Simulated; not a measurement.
# Si4Bi: what a guessed cell relaxes into

Aim: relax a trial structure of Si4Bi and see where it ends.

Program: an electronic-structure code. Level of theory: DFT PBE, scalar-relativistic, plane waves, PAW. These are calculated values, not measurements.

## 1. The structure to begin with

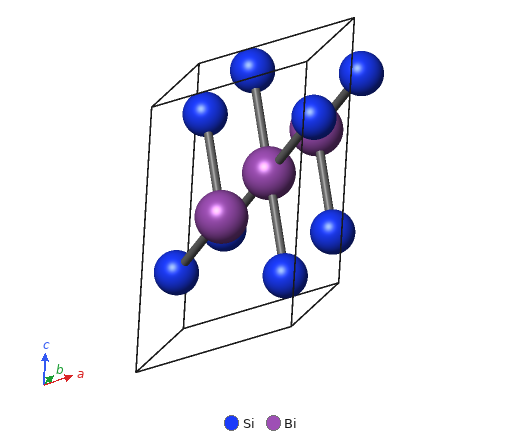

Start, viewed slightly off an axis; silicon blue, bismuth purple. 1×2×1 cells are drawn. Atoms on the faces are drawn again on the opposite ones.

Structure file:

```cif
data_structure
_symmetry_space_group_name_H-M 'P 1'
_symmetry_Int_Tables_number 1
_cell_length_a 3.7916
_cell_length_b 4.6370
_cell_length_c 5.9710
_cell_angle_alpha 75.120
_cell_angle_beta 71.573
_cell_angle_gamma 89.901
_cell_volume 95.89
loop_
_atom_site_label
_atom_site_type_symbol
_atom_site_fract_x
_atom_site_fract_y
_atom_site_fract_z
_atom_site_occupancy
Si1 Si 0.88885 0.60728 0.70806 1
Si2 Si 0.29268 0.20660 0.88891 1
Si3 Si 0.70732 0.79340 0.11109 1
Si4 Si 0.11115 0.39272 0.29194 1
Bi1 Bi 0.50000 0.00000 0.50000 1
```

Recipe of the guess: 5-, 6-connected net, elements by coordination (P-1, No. 2). The dimensions are guesses.

## 2. The guess as it stands, on a coarse mesh

File input.yaml:

```yaml
crystal:
  lattice:
    - [3.79157127, 0.0, 0.0]
    - [0.00798162, 4.63698476, 0.0]
    - [1.88741442, 1.53003523, 5.45432033]
  atoms:
    - { symbol: Si, position: [0.88885403, 0.60727602, 0.708058] }
    - { symbol: Si, position: [0.29268199, 0.206604, 0.88891202] }
    - { symbol: Si, position: [0.70731801, 0.793396, 0.11108798] }
    - { symbol: Si, position: [0.11114597, 0.39272398, 0.291942] }
    - { symbol: Bi, position: [0.5, 0.0, 0.5] }
basis:
  ecutwfc: 420
kpoints:
  mp_grid: { grid: [6, 4, 4] }
hamiltonian:
  xc: pbe
scf:
  occupations: { method: gaussian, width: 0.1 }
  lower_state_search: "off"
output:
  forces: true
  stress: true
  eigenvalues: true
```

The run is started by

```sh
$ dft run input.yaml --threads 1 --pin off --max-ram 2560MiB --backend cpu --events-out ev --progress --plain --runs-dir out
```

Log, cut to the lines that bear on the results:

```text
Warning: RAYON_NUM_THREADS=1 ignored (pool sized by the plan → 1); use --threads N
[...]
Pseudopotentials: kind: paw
Pseudopotential: Si, paw, valence charge 4, recommended cutoff 420 eV (normal), Si.paw
Pseudopotential: Bi, paw, valence charge 15, recommended cutoff 420 eV (normal), Bi.paw
Functional definition: PBE
[...]
Crystal: 5 atoms, lattice volume = 95.895 Å³
Basis set: ecut = 420 eV, 1863 PW (Γ), exchange–correlation on 54×64×80 points (8 copies of the dense FFT grid, shifted against one another)
Bands: 21, of which v1, the nominal top of the filled ones, is band 16 counted from 1 (15 counted from 0)
Symmetry: 2 space group operations
Space group: P-1 (ITA 2), of the structure as read, at distance tolerance 4.6e-5 Å
k-points: 52 of 96
[...]
SCF iter   1: F=—  HF=-14936.545036 eV  |F-HF|=—  |Δ(HF+E_count)|=         —  Δρ=1.47e-3  dr2=1.57e-3  ethr=1.77e-3  ⟨swp⟩=6.8  Hψ=6009  notcnv=0
[...]
SCF iter   6: F=-14936.546382 eV  HF=-14936.546382 eV  |F-HF|=1.08e-8  |Δ(HF+E_count)|=   5.99e-8  Δρ=4.27e-6  dr2=2.25e-8  ethr=3.23e-10  ⟨swp⟩=7.7  Hψ=4981  notcnv=0
[...]
SCF converged after 6 iterations
Free energy (F): -14936.546382 eV
[...]
E sigma→0 (E₀):  -14936.540633 eV
Entropy (-TS):   -0.011497 eV (-2.299 meV/atom)
Fermi energy:    9.779009 eV
[...]
--- Forces (eV/Å), atoms counted from 1 ---
  atom   1  Si     0.18224688    -2.03852648     1.36369543
  atom   2  Si     0.00273370     1.08114976     1.68554685
  atom   3  Si    -0.00273370    -1.08114976    -1.68554685
  atom   4  Si    -0.18224688     2.03852648    -1.36369543
  atom   5  Bi     0.00000000     0.00000000     0.00000000
[...]
--- Stress (GPa, compression-positive) ---
        6.360441      -1.626289       0.831593
       -1.626289       5.843950      -0.474703
        0.831593      -0.474703       5.027868
  P = ⅓ Tr σ = 5.7441 GPa (57.441 kbar)
--- Band table (eV; the first three rows and the last of 52) ---
  k-point 0: bands = ["-13.4116", "-13.3519", "-13.3057", "-13.2839", "-13.2654", "-4.1886", "0.8665", "1.5756", "3.6759", "3.9960", "6.0782", "6.6762", "7.3967", "8.2302", "8.7825", "8.7875", "12.7522", "13.0367", "13.6847", "14.5188", "14.7056"]
[...]
```

Wall time 4.9 s (1 thread of Arm Neoverse V2, shared host); peak memory 0.38 GiB.

The probe gives pressure 5.7 GPa, largest force 2.46 eV/Å, gap on this mesh none (metal). A cheap, loose relaxation comes first.

## 3. A loose first relaxation

input.yaml, as its differences from that of step 2:

```diff
@@ -24 +24,6 @@
   eigenvalues: true
+relax:
+  adjacent_minimum: "off"
+  f_tol: 0.04
+  max_steps: 70
+  cell: { stress_tol: 0.4 }
```

The run is started by

```sh
$ dft run input.yaml --threads 1 --pin off --max-ram 2560MiB --backend cpu --events-out ev --progress --plain --runs-dir out
```

Log:

```text
Warning: RAYON_NUM_THREADS=1 ignored (pool sized by the plan → 1); use --threads N
Engine: dft, aarch64-unknown-linux-gnu
[... 4 set-up lines as earlier in the session ...]
  parameter kappa = 0.804
  parameter beta = 0.06672455060314922
  exchange = pbe_x(kappa = kappa, mu = beta*pi^2/3)
  correlation = pbe_c(beta = beta)
Crystal: 5 atoms, lattice volume = 95.895 Å³
Basis set: ecut = 420 eV, 1863 PW (Γ), exchange–correlation on 54×64×80 points (8 copies of the dense FFT grid, shifted against one another)
Bands: 21, of which v1, the nominal top of the filled ones, is band 16 counted from 1 (15 counted from 0)
[... 2 set-up lines as earlier in the session ...]
k-points: 52 of 96
Non-local potential: Si, projectors of the file, l = 0: 2, l = 1: 2, l = 2: 2
Non-local potential: Bi, projectors of the file, l = 0: 2, l = 1: 2, l = 2: 2, l = 3: 2
PAW form: soft (Blöchl's): semilocal exchange-correlation on the pseudo side does not see the compensation charge
PAW one-centre angular grid: Si, 110 points (default); XC on 64 Gauss nodes
PAW one-centre angular grid: Bi, 590 points (default); XC on 64 Gauss nodes
Initial density: superposition of atomic densities (neutral atoms: chi_scale 0, normalization atom), corrected by the library's trained network
Initial wavefunctions: pseudopotential atomic-orbital guess
Functional: x = pbe(κ = 0.804, μ = 0.2195149727645171), c = pbe(β = 0.06672455060314922)
SCF iter   1: F=—  HF=-14936.545036 eV  |F-HF|=—  |Δ(HF+E_count)|=         —  Δρ=1.47e-3  dr2=1.57e-3  ethr=1.77e-3  ⟨swp⟩=6.8  Hψ=6009  notcnv=0
preconditioner: auto → Kerker (q_TF=auto, 2.260 Å⁻¹)  [metal: Δε(μ)=0.055 eV  Ē_g=7.906 eV  σ=0.100 eV  W_gap=0.29  n_scr=16 (ndim 8)  ℏωp=17.4 eV  f_vac=0.000  D(μ)=2.28/eV (n_scr^D=12)]
SCF iter   2: F=—  HF=-14936.546027 eV  |F-HF|=—  |Δ(HF+E_count)|=   9.91e-4  Δρ=9.14e-4  dr2=6.60e-4  ethr=5.07e-6  ⟨swp⟩=2.3  Hψ=2317  notcnv=0
SCF iter   3: F=—  HF=-14936.546403 eV  |F-HF|=—  |Δ(HF+E_count)|=   3.76e-4  Δρ=1.14e-4  dr2=1.29e-5  ethr=2.13e-6  ⟨swp⟩=2.0  Hψ=1580  notcnv=0
SCF iter   4: F=—  HF=-14936.546380 eV  |F-HF|=—  |Δ(HF+E_count)|=   2.24e-5  Δρ=5.50e-5  dr2=2.93e-6  ethr=4.16e-8  ⟨swp⟩=2.7  Hψ=1958  notcnv=0
SCF iter   5: F=—  HF=-14936.546382 eV  |F-HF|=—  |Δ(HF+E_count)|=   1.39e-6  Δρ=1.21e-5  dr2=1.87e-7  ethr=9.47e-9  ⟨swp⟩=2.3  Hψ=1460  notcnv=0
SCF iter   6: F=-14936.546382 eV  HF=-14936.546382 eV  |F-HF|=1.08e-8  |Δ(HF+E_count)|=   5.98e-8  Δρ=4.26e-6  dr2=2.25e-8  ethr=3.23e-10  ⟨swp⟩=7.7  Hψ=4980  notcnv=0
SCF 1 converged in 6 iterations: F = -14936.546382 eV  dr2 = 2.25e-8
relax step   1: F+E_penalty+E_count = -14936.54638181 eV  Δ(F+E_penalty+E_count) = +0.000e0 eV  max|allowed force component| = 2.039e0 eV/Å  Δτ_max = 0.0000 Å  P = +5.744 GPa  Ω = 95.895 Å³  (6 SCF iters, dr2 threshold 1.00e-7 eV, accepted)
Crystal: 5 atoms, lattice volume = 99.859 Å³
Basis set: ecut = 420 eV, 1937 PW (Γ), exchange–correlation on 54×64×80 points (8 copies of the dense FFT grid, shifted against one another)
Initial density: handed on by an earlier stage of this run
Initial wavefunctions: those handed on with the density
iter 1 solved again at ethr=3.49e-4 eV; its pass at ethr=3.10e-3 eV (dr2=1.08e-1 eV) is discarded
SCF iter   1: F=—  HF=-14937.617848 eV  |F-HF|=—  |Δ(HF+E_count)|=         —  Δρ=8.21e-3  dr2=1.08e-1  ethr=3.49e-4  ⟨swp⟩=1.0  Hψ=7426  notcnv=0
preconditioner: auto → Kerker (q_TF=auto, 2.245 Å⁻¹)  [metal: Δε(μ)=0.024 eV  Ē_g=7.669 eV  σ=0.100 eV  W_gap=0.13  n_scr=16 (ndim 8)  ℏωp=17.0 eV  f_vac=0.000  D(μ)=2.33/eV (n_scr^D=12)]
SCF iter   2: F=—  HF=-14937.605687 eV  |F-HF|=—  |Δ(HF+E_count)|=   1.22e-2  Δρ=4.92e-3  dr2=3.68e-2  ethr=3.47e-4  ⟨swp⟩=1.0  Hψ=1092  notcnv=0
SCF iter   3: F=—  HF=-14937.600454 eV  |F-HF|=—  |Δ(HF+E_count)|=   5.23e-3  Δρ=4.90e-4  dr2=2.08e-4  ethr=1.19e-4  ⟨swp⟩=2.1  Hψ=1353  notcnv=0
SCF iter   4: F=—  HF=-14937.600552 eV  |F-HF|=—  |Δ(HF+E_count)|=   9.75e-5  Δρ=1.04e-4  dr2=1.18e-5  ethr=6.70e-7  ⟨swp⟩=2.4  Hψ=1752  notcnv=0
SCF iter   5: F=—  HF=-14937.600553 eV  |F-HF|=—  |Δ(HF+E_count)|=   1.49e-6  Δρ=3.02e-5  dr2=1.55e-6  ethr=3.79e-8  ⟨swp⟩=2.1  Hψ=1880  notcnv=0
SCF iter   6: F=-14937.600553 eV  HF=-14937.600553 eV  |F-HF|=1.93e-8  |Δ(HF+E_count)|=   7.20e-8  Δρ=9.08e-6  dr2=1.12e-7  ethr=1.61e-9  ⟨swp⟩=7.6  Hψ=5743  notcnv=0
SCF 2 converged in 6 iterations: F = -14937.600553 eV  dr2 = 1.12e-7
relax step   2: F+E_penalty+E_count = -14937.60055336 eV  Δ(F+E_penalty+E_count) = -1.054e0 eV  max|allowed force component| = 6.872e-1 eV/Å  Δτ_max = 0.1965 Å  P = -1.056 GPa  Ω = 99.859 Å³  energy of the carried Pulay correction = -8.297e-4 eV  (6 SCF iters, dr2 threshold 5.00e-7 eV, accepted)
Crystal: 5 atoms, lattice volume = 94.038 Å³
Basis set: ecut = 420 eV, 1829 PW (Γ), exchange–correlation on 54×64×80 points (8 copies of the dense FFT grid, shifted against one another)
iter 1 solved again at ethr=6.95e-4 eV; its pass at ethr=3.10e-3 eV (dr2=2.16e-1 eV) is discarded
SCF iter   1: F=—  HF=-14937.857293 eV  |F-HF|=—  |Δ(HF+E_count)|=         —  Δρ=9.27e-3  dr2=2.18e-1  ethr=6.95e-4  ⟨swp⟩=1.0  Hψ=7209  notcnv=0
preconditioner: auto → Kerker (q_TF=auto, 2.268 Å⁻¹)  [metal: Δε(μ)=0.042 eV  Ē_g=7.899 eV  σ=0.100 eV  W_gap=0.23  n_scr=16 (ndim 8)  ℏωp=17.5 eV  f_vac=0.000  D(μ)=2.93/eV (n_scr^D=22)]
SCF iter   2: F=—  HF=-14937.823413 eV  |F-HF|=—  |Δ(HF+E_count)|=   3.39e-2  Δρ=5.21e-3  dr2=6.50e-2  ethr=6.95e-4  ⟨swp⟩=1.0  Hψ=1092  notcnv=0
SCF iter   3: F=—  HF=-14937.810135 eV  |F-HF|=—  |Δ(HF+E_count)|=   1.33e-2  Δρ=6.73e-4  dr2=3.39e-4  ethr=2.10e-4  ⟨swp⟩=2.1  Hψ=1331  notcnv=0
SCF iter   4: F=—  HF=-14937.810237 eV  |F-HF|=—  |Δ(HF+E_count)|=   1.02e-4  Δρ=1.39e-4  dr2=2.13e-5  ethr=1.09e-6  ⟨swp⟩=2.4  Hψ=1665  notcnv=0
SCF iter   5: F=—  HF=-14937.810239 eV  |F-HF|=—  |Δ(HF+E_count)|=   1.85e-6  Δρ=3.86e-5  dr2=2.56e-6  ethr=6.87e-8  ⟨swp⟩=2.4  Hψ=1802  notcnv=0
SCF iter   6: F=-14937.810239 eV  HF=-14937.810239 eV  |F-HF|=3.04e-8  |Δ(HF+E_count)|=   2.72e-7  Δρ=1.10e-5  dr2=1.61e-7  ethr=1.61e-9  ⟨swp⟩=7.3  Hψ=5892  notcnv=0
SCF 3 converged in 6 iterations: F = -14937.810239 eV  dr2 = 1.61e-7
relax step   3: F+E_penalty+E_count = -14937.81023906 eV  Δ(F+E_penalty+E_count) = -2.097e-1 eV  max|allowed force component| = 3.151e-1 eV/Å  Δτ_max = 0.1494 Å  P = +3.018 GPa  Ω = 94.038 Å³  energy of the carried Pulay correction = +4.005e-4 eV  (6 SCF iters, dr2 threshold 5.00e-7 eV, accepted)
[... 11 lines left out ...]
relax step   4: F+E_penalty+E_count = -14937.76500556 eV  Δ(F+E_penalty+E_count) = +4.523e-2 eV  max|allowed force component| = 4.076e-1 eV/Å  Δτ_max = 0.1743 Å  P = -3.470 GPa  Ω = 101.112 Å³  energy of the carried Pulay correction = -1.085e-3 eV  (6 SCF iters, dr2 threshold 5.00e-7 eV, rejected (line search))
[... 12 lines left out ...]
relax step   5: F+E_penalty+E_count = -14937.88274091 eV  Δ(F+E_penalty+E_count) = -7.250e-2 eV  max|allowed force component| = 1.095e-1 eV/Å  Δτ_max = 0.0873 Å  P = -0.123 GPa  Ω = 96.757 Å³  energy of the carried Pulay correction = -1.833e-4 eV  (7 SCF iters, accepted)
[... 10 lines left out ...]
relax step   6: F+E_penalty+E_count = -14937.91318569 eV  Δ(F+E_penalty+E_count) = -3.044e-2 eV  max|allowed force component| = 6.706e-2 eV/Å  Δτ_max = 0.0341 Å  P = -0.411 GPa  Ω = 97.107 Å³  energy of the carried Pulay correction = -2.573e-4 eV  (5 SCF iters, dr2 threshold 5.00e-7 eV, accepted)
[... 9 lines left out ...]
relax step   7: F+E_penalty+E_count = -14937.89777207 eV  Δ(F+E_penalty+E_count) = +1.541e-2 eV  max|allowed force component| = 1.320e-1 eV/Å  Δτ_max = 0.0517 Å  P = +0.234 GPa  Ω = 96.835 Å³  energy of the carried Pulay correction = -2.000e-4 eV  (5 SCF iters, dr2 threshold 5.00e-7 eV, rejected (line search))
[... 12 lines left out ...]
relax step   8: F+E_penalty+E_count = -14937.92137972 eV  Δ(F+E_penalty+E_count) = -8.194e-3 eV  max|allowed force component| = 2.931e-2 eV/Å  Δτ_max = 0.0251 Å  P = -0.107 GPa  Ω = 96.975 Å³  energy of the carried Pulay correction = -2.294e-4 eV  (7 SCF iters, accepted)
Basis set: ecut = 420 eV, 1887 PW (Γ), exchange–correlation on 54×72×80 points (8 copies of the dense FFT grid, shifted against one another)
Initial wavefunctions: pseudopotential atomic-orbital guess (no wavefunctions were taken with the density)
iter 1 solved again at ethr=3.36e-7 eV; its pass at ethr=3.10e-3 eV (dr2=1.04e-4 eV) is discarded
SCF iter   1: F=—  HF=-14937.921779 eV  |F-HF|=—  |Δ(HF+E_count)|=         —  Δρ=3.05e-4  dr2=2.34e-6  ethr=3.36e-7  ⟨swp⟩=3.6  Hψ=9137  notcnv=0
preconditioner: auto → Kerker (q_TF=auto, 2.256 Å⁻¹)  [metal: Δε(μ)=0.034 eV  Ē_g=7.738 eV  σ=0.100 eV  W_gap=0.19  n_scr=16 (ndim 8)  ℏωp=17.3 eV  f_vac=0.000  D(μ)=1.63/eV (n_scr^D=6)]
SCF iter   2: F=—  HF=-14937.922126 eV  |F-HF|=—  |Δ(HF+E_count)|=   3.46e-4  Δρ=1.55e-4  dr2=6.09e-7  ethr=7.56e-9  ⟨swp⟩=1.8  Hψ=1452  notcnv=0
SCF iter   3: F=—  HF=-14937.922241 eV  |F-HF|=—  |Δ(HF+E_count)|=   1.15e-4  Δρ=1.30e-6  dr2=4.03e-10  ethr=1.03e-11  ⟨swp⟩=6.1  Hψ=6499  notcnv=0
SCF iter   4: F=-14937.922241 eV  HF=-14937.922241 eV  |F-HF|=4.11e-10  |Δ(HF+E_count)|=  9.51e-10  Δρ=4.79e-7  dr2=5.73e-11  ethr=1.30e-12  ⟨swp⟩=2.0  Hψ=3231  notcnv=0
SCF 9 converged in 4 iterations: F = -14937.922241 eV  dr2 = 5.73e-11
relax step   9: F+E_penalty+E_count = -14937.92224089 eV  Δ(F+E_penalty+E_count) = -8.612e-4 eV  max|allowed force component| = 2.932e-2 eV/Å  Δτ_max = 0.0000 Å  P = -0.103 GPa  Ω = 96.975 Å³  stress off target by 3.58e-1 GPa  SCF on the basis re-selected at this cell (its energy is not comparable with the rows above)  (4 SCF iters)
basis re-selected at this cell: Δ(F+E_penalty+E_count) = -8.612e-4 eV, ΔP = +0.004 GPa vs the last step (what re-selecting the basis moved, of the pressure what is left beyond the Pulay correction that the steps carried, after the strain that the cell walked since its last selection, with what the two solves' SCF thresholds leave and, on support functions, any second-order correction that the steps lacked; it is no measure of the basis error at this ecutwfc). The dense FFT grid was sized anew with the basis: this SCF ran on 27×36×40 points, the steps before it on 27×32×40, so part of this shift can come from that change (see relax.cell in the input reference). This SCF's stress stands 3.58e-1 GPa from its target on what of the cell is left free (relax.cell.stress_tol is 4.00e-1 GPa) and its largest allowed force component is 2.93e-2 eV/Å (relax.f_tol is 4.00e-2 eV/Å): within both
SCF converged after 4 iterations
Free energy (F): -14937.922241 eV
Harris-Foulkes:  -14937.922241 eV  (|F-HF|=4.11e-10)
Internal energy: -14937.914083 eV  (E = F + TS)
E sigma→0 (E₀):  -14937.918162 eV
Entropy (-TS):   -0.008158 eV (-1.632 meV/atom)
Fermi energy:    9.654451 eV
--- Per-component energies (eV) ---
  E_band       = -42.764696
  E_kinetic    = 461.557034
  E_local      = -1716.915203  (includes V_loc(G=0)·N_el)
  E_nonlocal   = 663.033775
  E_hartree    = 588.128485
  E_xc         = -372.552896
  E_vxc        = -331.941015  (∫ρ·V_xc dr)
  E_paw        = -12712.808244  (= ΣΔE_a)
  E_vpaw       = -294.755822  (= ΣTr[D̂ρ^β])
  E_aug_tail   = -0.000412  (compensation charges beyond the density's cutoff)
  E_ewald      = -1848.356620
  E_smearing   = -0.008158  (= −TS)
  E_closure    = 0.000000  (closes the sum)
  Σ components = -14937.922241   (vs F -14937.922241, Δ=0.00e0)
--- Forces (eV/Å), atoms counted from 1 ---
  atom   1  Si     0.01713094     0.02931543    -0.01939997
  atom   2  Si    -0.00695246    -0.00167957     0.01879271
  atom   3  Si     0.00695246     0.00167957    -0.01879271
  atom   4  Si    -0.01713094    -0.02931543     0.01939997
  atom   5  Bi     0.00000000     0.00000000     0.00000000
  max |Σ_I F_I| component: 0.00e0 eV/Å
--- Stress (GPa, compression-positive) ---
       -0.180074      -0.001715       0.002867
       -0.001715      -0.249756       0.228121
        0.002867       0.228121       0.120573
  P = ⅓ Tr σ = -0.1031 GPa (-1.031 kbar)
--- Band table (eV; the first three rows and the last of 52) ---
  k-point 0: bands = ["-13.3812", "-13.3351", "-13.3281", "-13.3155", "-13.3062", "-3.7128", "0.3705", "1.8327", "3.1288", "3.6510", "5.5170", "6.2937", "7.4740", "8.2565", "8.6726", "9.0180", "11.5106", "12.7728", "13.4952", "13.8192", "13.9305"]
  k-point 1: bands = ["-13.3809", "-13.3349", "-13.3282", "-13.3153", "-13.3061", "-3.4201", "-0.8175", "1.8844", "3.7800", "4.0394", "5.6272", "6.8172", "7.3762", "8.1039", "9.2699", "9.9244", "11.5883", "11.9210", "12.9341", "12.9611", "13.7490"]
  k-point 2: bands = ["-13.3805", "-13.3346", "-13.3282", "-13.3151", "-13.3060", "-2.8513", "-1.9162", "1.8833", "3.5308", "4.6801", "6.2792", "6.7709", "8.0773", "8.6475", "10.2063", "10.5335", "10.8520", "10.9543", "11.4581", "12.6838", "13.0898"]
  k-point 51: bands = ["-13.3569", "-13.3436", "-13.3416", "-13.3065", "-13.2902", "-1.2165", "0.8207", "1.2397", "1.7642", "2.4309", "3.7039", "5.3488", "6.1494", "7.5507", "7.9974", "10.4063", "11.0495", "12.7170", "13.2814", "14.0426", "14.4107"]
--- Relaxed structure (8 steps of the walk, 6 accepted, 1 SCFs on fresh bases) ---
  F+E_penalty+E_count = -14937.92224089 eV   max|allowed force component| = 2.932e-2 eV/Å   (the final SCF, on the basis selected at the relaxed cell)
  cell:  # Å, volume = 96.9745 Å³
    - [3.772605757307641, -0.11910341449948066, -0.0515133412063558]
    - [-0.13771842203388493, 4.870265257792499, -0.0537078284591048]
    - [1.7558071176417345, 1.4847561850451707, 5.241076771305819]
  atoms:
    - { symbol: Si, position: [0.8764184255502758, 0.5070926670686383, 0.7262861896323513] }
    - { symbol: Si, position: [0.2539888809377085, 0.21201607539496486, 0.943491473314466] }
    - { symbol: Si, position: [0.7460111190622917, 0.7879839246050352, 0.056508526685533904] }
    - { symbol: Si, position: [0.12358157444972409, 0.49290733293136185, 0.2737138103676487] }
    - { symbol: Bi, position: [0.5000000000000001, -2.7755575615628914e-17, 0.5] }
```

Wall time 53 s (1 thread of Arm Neoverse V2, shared host); peak memory 0.4 GiB.

The steps of the relaxation:

| step | E - E(step 1) (eV/cell) | largest force component (eV/Å) | pressure (GPa) | volume (Å³) |
| --- | --- | --- | --- | --- |
| 1 | 0.0000 | 2.0385 | 5.74 | 95.89 |
| 2 | -1.0542 | 0.6872 | -1.06 | 99.86 |
| 3 | -1.2639 | 0.3151 | 3.02 | 94.04 |
| 4 | -1.2186 | 0.4076 | -3.47 | 101.11 |
| 5 | -1.3364 | 0.1095 | -0.12 | 96.76 |
| 6 | -1.3668 | 0.0671 | -0.41 | 97.11 |
| 7 | -1.3514 | 0.1320 | 0.23 | 96.84 |
| 8 | -1.3750 | 0.0293 | -0.11 | 96.97 |
| 9 | -1.3759 | 0.0293 | -0.10 | 96.97 |

Step 1 is the start. Step 9 repeats the geometry before it on a plane-wave basis chosen anew for that cell, so its energy need not be comparable with the rows above. Steps 4, 7 were tried and not accepted.

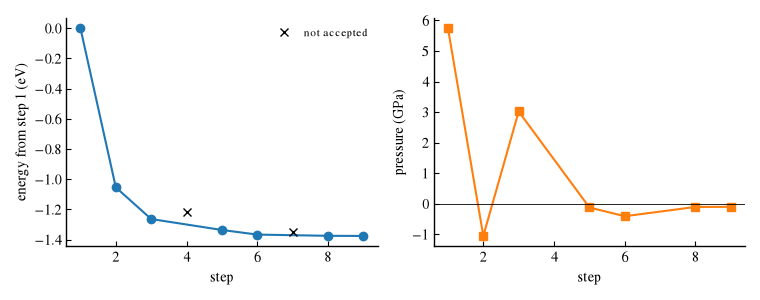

Energy and pressure along the relaxation.

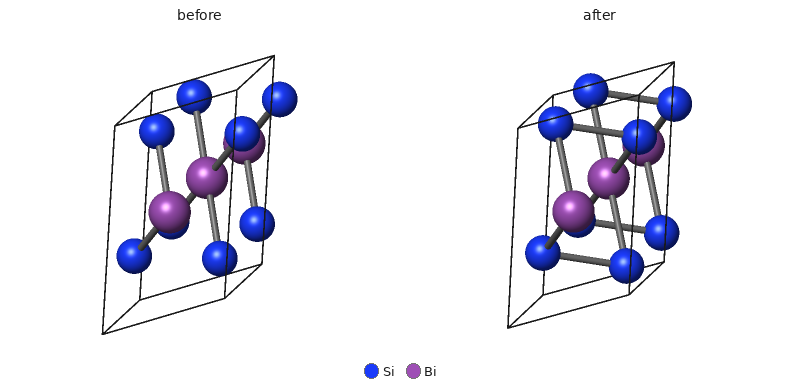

Before and after, at one scale.

|  | before | after | change |
| --- | --- | --- | --- |
| a (Å) | 3.792 | 3.775 | -0.4 % |
| b (Å) | 4.637 | 4.873 | +5.1 % |
| c (Å) | 5.971 | 5.723 | -4.1 % |
| α (°) | 75.12 | 76.08 | +1.3 % |
| β (°) | 71.57 | 73.39 | +2.5 % |
| γ (°) | 89.90 | 93.42 | +3.9 % |
| volume (Å³/atom) | 19.18 | 19.39 | +1.1 % |
| shortest distance (Å) | 2.629 | 2.458 | -6.5 % |
| space group (0.01 Å) | P-1 | P-1 | same |

The run keeps the 2 symmetry operations of the start, so it could not have lowered the symmetry.

(Continued in part 2 of 2.)
